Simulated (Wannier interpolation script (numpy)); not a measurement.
# CaCd: spin Hall effect against filling

CaCd (space group Pm3̄m, No. 221), a = 3.809 Å. Bands with spin–orbit coupling from PBE in the unnamed code were turned into Wannier functions on 4 × 4 × 4 k-points and interpolated to 84 × 84 × 84 for the sum, with Fermi occupations at 100 K. In σ^z_xy the upper letter is the direction of the spin, the lower ones those of current and field. The unit, (ħ/e) S/cm, gives half the numbers of ħ/2e. In this cubic crystal one number holds for every such set of perpendicular axes, up to the sign.

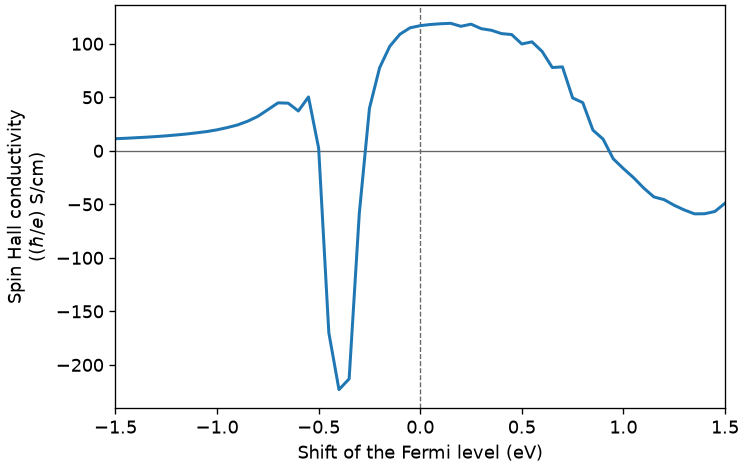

The spin Hall conductivity of the neutral crystal, at zero shift, is 117 (ħ/e) S/cm. Within 0.1 eV to either side it stays between 109 and 119 (ħ/e) S/cm. The sign changes at about −0.50, −0.25 and +0.95 eV. The curve lies farthest from zero at −0.40 eV, with −223 (ħ/e) S/cm. Quantum ESPRESSO, with its own potentials, gives 108 (ħ/e) S/cm for the same cell. Small kinks in the curve can come from the finite mesh. The bands are held fixed while the Fermi level moves. This is the intrinsic part alone; skew scattering and side jump are left out. The structure is taken as given: this run doesn't tell whether it is the form that the compound takes at room conditions.

Unless a measurement is named, the values are calculated.

Run time: 33 s on 4 threads of Arm Neoverse V2, shared host (Wannier interpolation script, sums over meshes up to 84×84×84, PBE, spin-orbit, CaCd, 2 atoms, k-mesh 4×4×4, cutoff 420 eV). The earlier runs whose files it reads are not counted.
